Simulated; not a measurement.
# K_i (8-fold void) (+1) in a 54-atom cell of KF (Fm-3m), part 2 of 2

Wanted: the geometry of K_i (8-fold void) at charge +1 in KF (Fm-3m), and the states that it brings. We take a cell of 54 host atoms with 1 K put in.

Plane-wave PAW DFT, PBEsol; relaxation and single points of a defect supercell at fixed charge in a uniform background.

So far: Set-up; Relaxing the atoms, PBEsol.

### 3. Single point

Level of this step: plane-wave PAW DFT, PBEsol; single point of a charged defect supercell on the structure relaxed with PBEsol; PAW set soft_1.

The relaxed structure is kept and the sampling changed to a 2×2×2 shifted mesh. This run also reports how far each state near the gap is spread.

The sampling is now a 2×2×2 shifted mesh.

File qp1.point/input.yaml:

```yaml
crystal:
  checkpoint: "../qp1.relax.run"
  host: checkpoint
total_charge: 1
basis:
  ecutwfc: 420
  xc_grid: 2
hamiltonian:
  xc: pbesol
  pseudopotentials: { kind: paw, paw: { folder: soft_1 }, xc_functional: pbe }
kpoints:
  mp_grid: { grid: [2, 2, 2], shift: [0.5, 0.5, 0.5] }
scf:
  occupations: { method: fermi_dirac, width: 0.01 }
  max_iter: 60
output:
  forces: true
  eigenvalues: true
  charged_corrections:
    epsilon: 2.02
    static_epsilon: 6.21
    defect_position: [0.75, 0.75, 0.083333]
  eigenstates: { localisation: true }
  populations: true
  band_densities: [{ bands: [v1, v1] }, { bands: [c1, c1] }]
  write_density: true
  write_potential: true
  volumetric_format: npy
  elf: true
checkpoint:
  read: "../qp1.relax.run"
  write: "../qp1.point.run"
  compress: false
  write_wavefunctions: false
  write_every: 100000
```

Run with:

```
> dft run input.yaml --threads 4 --pin off --max-ram 7536MiB --backend cpu --events-out ev --progress --plain --runs-dir out
```

Numbers of over 12 decimals in the logs are rounded to 6 here.

The program printed:

```text
[...]
crystal.checkpoint: the structure is that of <dir>, a `relax` run, at its step 5: its result, under pbesol at a charge of 1 e; 55 atoms read, 0 with a starting moment; crystal.structure_sha256 for this input is
[...]
Crystal: 55 atoms, lattice volume = 1009.949 Å³
Basis set: ecut = 420 eV, 19795 PW (Γ), exchange–correlation on 160×160×160 points (8 copies of the dense FFT grid, shifted against one another)
Bands: 275, of which v1, the nominal top of the filled ones, is band 220 counted from 1 (219 counted from 0)
Symmetry: 1 space group operations
[...]
k-points: 4 of 8 (time reversal used)
[...]
SCF iter   4: F=-64136.650121 eV  HF=-64136.650121 eV  |F-HF|=4.96e-8  |Δ(HF+E_count)|=   2.67e-7  Δρ=2.98e-6  dr2=5.70e-8  ethr=2.27e-11  ⟨swp⟩=13.2  Hψ=7629  notcnv=0
SCF 1 converged in 4 iterations: F = -64136.650121 eV  dr2 = 5.70e-8
[...]
SCF converged after 4 iterations
Free energy (F): -64136.650121 eV
[...]
Internal energy: -64136.650121 eV  (E = F + TS)
E sigma→0 (E₀):  -64136.650121 eV
Fermi energy:    4.940459 eV
[...]
--- Forces (eV/Å), atoms counted from 1 ---
  atom   1  K     -0.00123095    -0.00142347     0.00183500
  atom   2  F     -0.00102298     0.00109547    -0.00153695
  [... 10 atoms left out ...]
  atom  13  K     -0.00214518     0.00237346     0.00279036
  [... 18 atoms left out ...]
  atom  32  F     -0.00070148     0.00213711     0.00351493
  [... 4 atoms left out ...]
  atom  37  K      0.00114286     0.00070223     0.00270925
  [... 1 atom left out ...]
  atom  39  K     -0.00060724    -0.00172870    -0.00068024
  [... 4 atoms left out ...]
  atom  44  F      0.00258748    -0.00106450     0.00111150
  [... 4 atoms left out ...]
  atom  49  K     -0.00243584    -0.00035641    -0.00000040
  atom  50  F     -0.00138444    -0.00546871    -0.00341360
  atom  51  K      0.00211157     0.00355377    -0.00140505
  [... 2 atoms left out ...]
  atom  54  F      0.00255347     0.00265584    -0.00139343
  atom  55  K     -0.00822629     0.00089032    -0.00470742
  max |Σ_I F_I| component: 5.94e-6 eV/Å
--- Charged-cell corrections in eV (Makov–Payne, q = +1.000 e, ε = 2.020 of the electrons, 6.210 with the ions) ---
[...]
E_corr1          = +1.026070  (monopole, q²α_M/2εL)
  F Makov-Payne    = n/a  (the rows are of the electrons' constant alone; dft place-levels tells what screens the charge)
[...]
--- Band table (eV) ---
[...]
[... further k-points left out ...]
--- Löwdin populations: 55 sites ---
  site symbol       q [e]
     0      K      8.1410
     1      F      7.7716
  [... 10 atoms left out ...]
    12      K      8.1236
  [... 18 atoms left out ...]
    31      F      7.7692
  [... 4 atoms left out ...]
    36      K      8.1233
  [... 1 atom left out ...]
    38      K      8.1410
  [... 4 atoms left out ...]
    43      F      7.7692
  [... 4 atoms left out ...]
    48      K      8.1238
    49      F      7.7693
    50      K      8.1235
  [... 2 atoms left out ...]
    53      F      7.7692
    54      K      8.1082
  spilling = 0.005302 (of n_electrons = 440.000000)
--- Band densities, each state counted as filled ---
  window                                       electrons  max residual (eV)  cut levels
  bands: [v1, v1]                               2.000000             2.7e-9           1
  bands: [c1, c1]                               2.000000             4.0e-5           0
```

It took 80 s on 4 threads of Arm Neoverse V1, shared host; peak memory 4.8 GiB; 5.1 min of CPU time.

The column dr2 measures how far the density is from self-consistency, as an energy; F and HF (Harris–Foulkes) agree once it is small.

Under PBEsol at a 2×2×2 shifted mesh the largest force component on this structure is 0.01 eV/Å.

States next to the filling edge at the first k-point, on the run's own zero (eigenstates.tsv). The participation number counts the atoms that a state is spread over, of 55; bands count from 0.

```csv
spin,band,energy (eV),occupation,participation,largest share on,share
both,214,1.731,2.00,6.9,F22,0.21
both,215,1.739,2.00,6.3,F22,0.31
both,216,1.740,2.00,6.1,F6,0.33
both,217,1.743,2.00,9.2,F30,0.17
both,218,1.764,2.00,9.2,F40,0.16
both,219,1.764,2.00,9.1,F16,0.17
both,220,8.101,0.00,52.6,F32,0.03
both,221,9.417,0.00,49.9,F50,0.03
both,222,9.851,0.00,19.5,K55,0.14
both,223,9.854,0.00,19.5,K55,0.14
both,224,9.979,0.00,33.3,K37,0.07
```

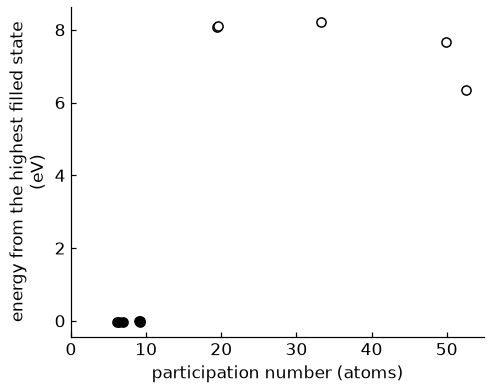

States next to the filling edge at the first k-point: energy against spread. Filled marks are occupied, open marks empty.

Under PBEsol at the first k-point of a 2×2×2 shifted mesh, the highest filled state is spread over 9 of 55 atoms, and the lowest empty one, 6.34 eV above it, is spread over 53 of 55 atoms.

Löwdin populations of the atoms near the centre, and their excess over far atoms of the same element, which can also hold differences between inequivalent host sites (the log counts sites from 0):

```csv
atom,distance from the centre (Å),electrons,excess
K55,0.01,8.108,-0.032
F44,2.36,7.769,-0.003
F50,2.36,7.769,-0.003
F54,2.37,7.769,-0.003
F32,2.37,7.769,-0.003
K51,2.78,8.124,-0.016
K13,2.78,8.124,-0.016
K49,2.78,8.124,-0.016
```

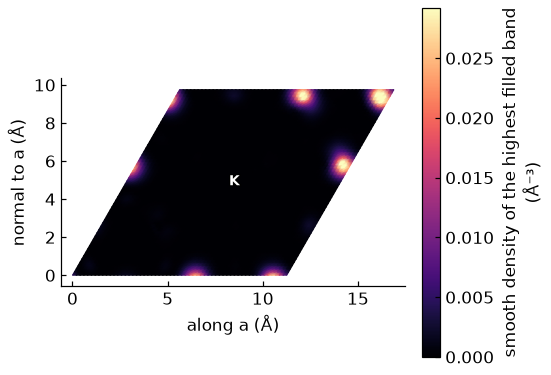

Smooth density of the highest filled band in the ac plane at fractional y = 0.750, through the centre, with atoms of K within 0.45 Å of it.

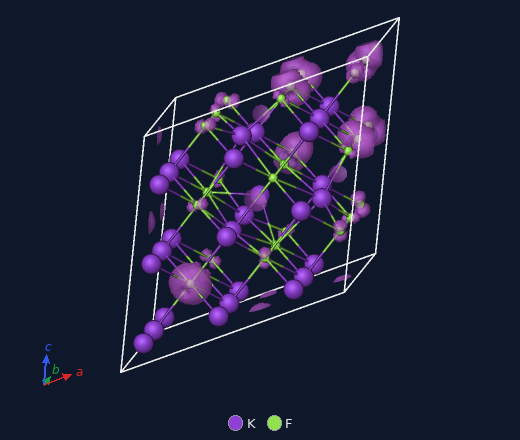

Surface of smooth density of the highest filled band = 0.018 Å⁻³, which holds about 70 % of the integral of its size. Bonds to atoms that aren't drawn are left out.

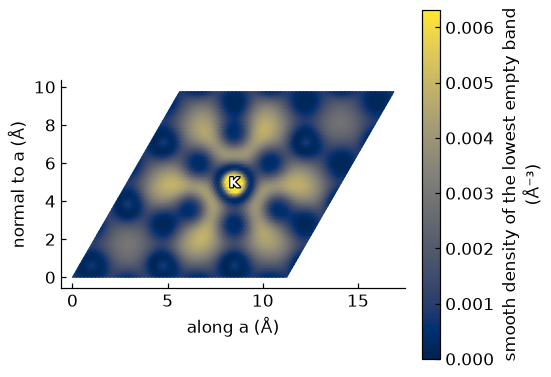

Smooth density of the lowest empty band in the ac plane at fractional y = 0.750, through the centre, with atoms of K within 0.45 Å of it.

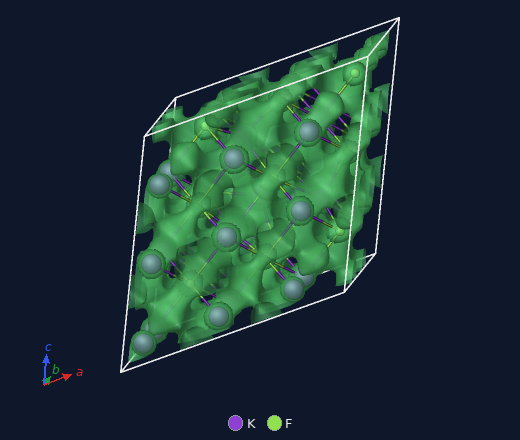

Surface of smooth density of the lowest empty band = 0.0019 Å⁻³, which holds about 70 % of the integral of its size. Bonds to atoms that aren't drawn are left out.

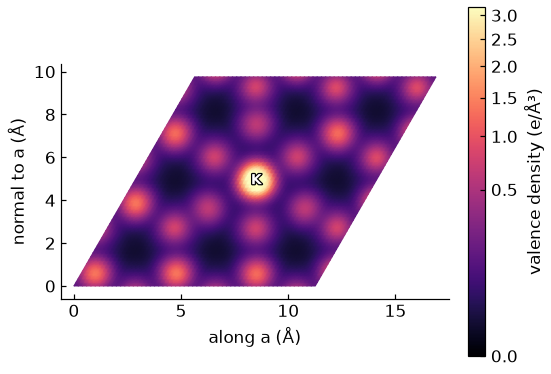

Valence density in the ac plane at fractional y = 0.750, through the centre, with atoms of K within 0.45 Å of it. It is the smooth field of the valence electrons, not physical close to the nuclei. The colour scale is stretched toward low values.

From the caveats of place-levels on the PBEsol run of this state at a 2×2×2 shifted mesh, each cut to its opening words:

- charge +1: it parts from the run at its places by a charge that spreads by about 3 Å along one vector (1.6 Å or more is wide), by its potential at epsilon 2.02, taken for [...]
- charge +1: its alignment with the host at atomic sites is doubtful: the mean over the far sites moves by -0.1199 eV from their farther parts to their nearer, more than [...]
- charge +1: its displacements don't fall off away from the defect: farther atoms stand 0.029 Å off the host's places

### 4. Summary of results

```
charge                                                                 : +1
total moment                                                           : none, the run has no spin polarisation
energy gained in the first finished relaxation of this state as set up : 3.61 eV, from the start as set up
largest displacement from the places given at the start                : 0.49 Å
neighbours of K55                                                      : F 2.36, F 2.36, F 2.36, F 2.37, K 2.78, K 2.78, K 2.78, K 2.79 Å
highest filled state at the first k-point                              : spread over 9 of 55 atoms
lowest empty state at the first k-point                                : 6.34 eV above it, spread over 53 of 55 atoms
```

In words: At charge +1 the cell relaxes by 3.61 eV from its start (a figure that depends in part on that start) in its first finished relaxation; after the last one (PBEsol) atoms stand up to 0.49 Å from the places given at the start; at the first k-point the highest filled state is spread over 9 of 55 atoms and the lowest empty one lies 6.34 eV above it. place-levels (PBEsol) holds charge +1 at 0 μB, and puts (+1/0) at 6.23 eV (with band filling) above the valence top, with a gap of 6.15 eV. The energy fell by 3.612 eV from the randomly displaced start; against the sites as typed, K37 ends farthest off, by 0.49 Å, once the mean shift is taken out. Against a neutral run at the same places, place-levels reads the difference in charge as wide (2.96 Å where it is widest against the cell, wide from 1.59 Å); the carrier so read can be that of either run. Limits: PBEsol makes the gap too small and tends to spread out bound carriers.

[Logs are printed without paths, hosts, clocks, repeated set-up lines and the standing remarks that a program may print on its own settings, such as how far it seeks lower states.]

[Hosts, paths, dates, database ids (printed as entryN), source tags and the programs' standing remarks are cut or masked in the printed files.]

[A defect's name tells the site on which it was built; relaxed atoms can leave that site.]

[For some hosts the program warned that the k-mesh of the response run may be too coarse for force constants and the static dielectric constant; such warnings are not shown here.]
